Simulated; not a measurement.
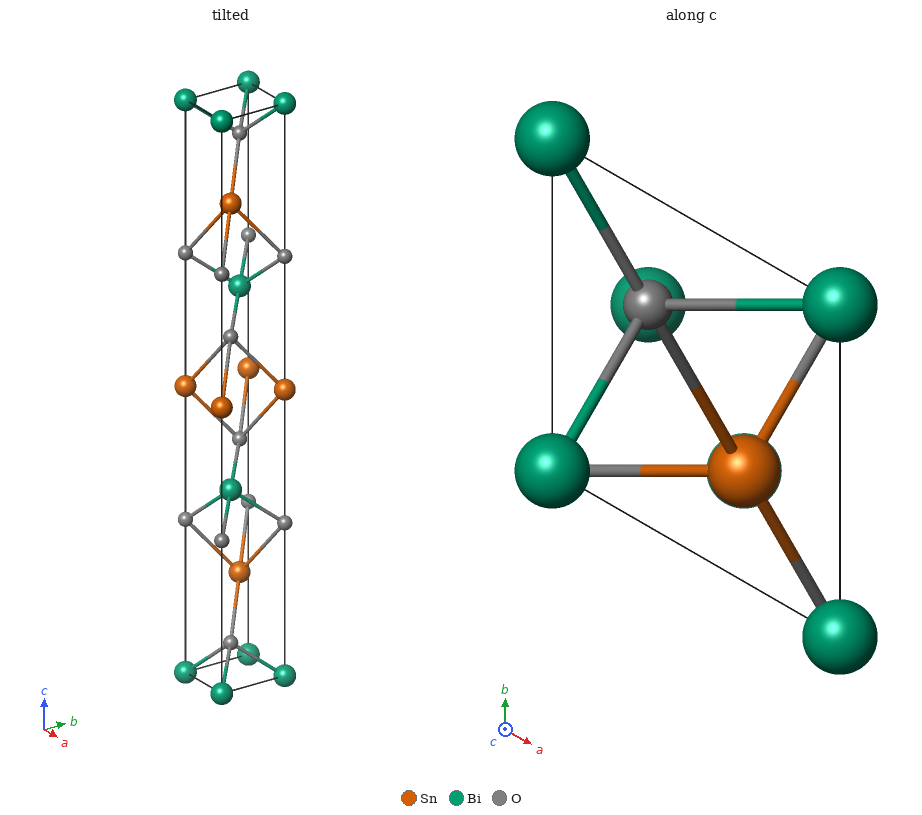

The crystal in a ball-and-stick representation, seen slightly off an axis and along the c axis. The wireframe shows the conventional unit cell. Cell: a = 3.50 Å, b = 3.50 Å, c = 20.46 Å, α = 90.00°, β = 90.00°, γ = 120.00°.

The starting point was a structure type filled with these elements by a generator (whether the compound takes this form wasn't checked). Earlier steps of the study, as a rule a relaxation of our own, may have changed the cell and positions, so they can lie some per cent off the listed ones. The program was used for an electronic-structure calculation on it.

> State composition, symmetry and coordination.

Chemical formula SnBiO2. The symmetry is that of R-3m (No. 166), on a rhombohedral (trigonal R) lattice. The cell comprises 3 formula units: 3 Sn, 3 Bi, 6 O. Sn bonds to six O at about 2.9 Å. The coordination shell of Bi holds six O in an octahedral arrangement at about 2.4 Å. Each O is bonded to three Sn and three Bi in a distorted octahedral arrangement (about 2.9 Å to Sn, 2.4 Å to Bi). The bonds build a three-dimensional framework.

Calculation details: DFT PBE, scalar-relativistic, plane waves, PAW; an energy cutoff of 420 eV, k-points about 0.12 Å⁻¹ apart, Gaussian smearing of 0.1 eV, no spin polarisation.

> Classify it as metallic or gapped, with the value.

A metal: bands cross the Fermi level.

> List the Bader charges.

Sn +0.74 e; Bi +1.68 e; O -1.21 e.

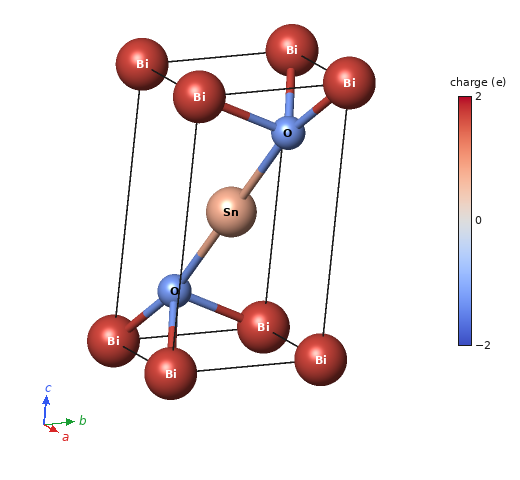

The atoms coloured by those charges. The run's cell of 4 atoms is drawn in a reduced setting, so axes and origin can differ from the first picture.

> Does this geometry sit at a stationary point of the energy?

Yes. All forces vanish to within 0.01 eV/Å. The pressure is 0.0 GPa, close to zero.

Cost: the PBE single point behind this (4 atoms in its input) needed 2.6 min on one thread of Intel Xeon at 2.7 GHz, with a peak memory of 1.6 GiB. Command: `dft run input.yaml --threads 1 --pin off --max-ram 2560MiB --backend cpu --events-out ev --progress --plain --runs-dir out`. The host was shared with other jobs. The program was a development build.
